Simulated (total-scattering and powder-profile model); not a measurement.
# When intensities mislead: texture in K₄PbO₃

K₄PbO₃, orthorhombic, space group Pbca (No. 61), a = 6.543 Å, b = 11.405 Å and c = 18.709 Å. The lines were simulated for Mo Kα₁ and Kα₂ radiation, once for crystallites that point in all directions alike and once for a sample with a preferred orientation. Lines that stand closer than their width are drawn as one, and each pattern is scaled to its own strongest.

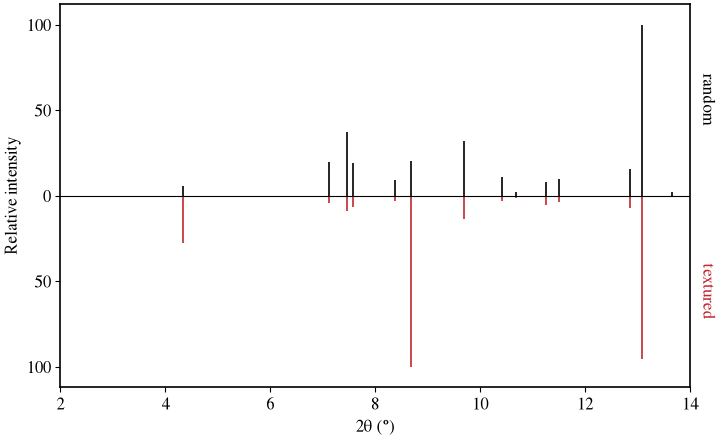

The clearest sign is the peak at 8.7°, (004): 20 % of the strongest in the random powder, 100 % in the textured one. The texture follows the March–Dollase function with parameter 0.5, under 1: crystallites lie mostly with (001) planes parallel to the sample's surface, as plates do, and reflections of planes near to them gain.
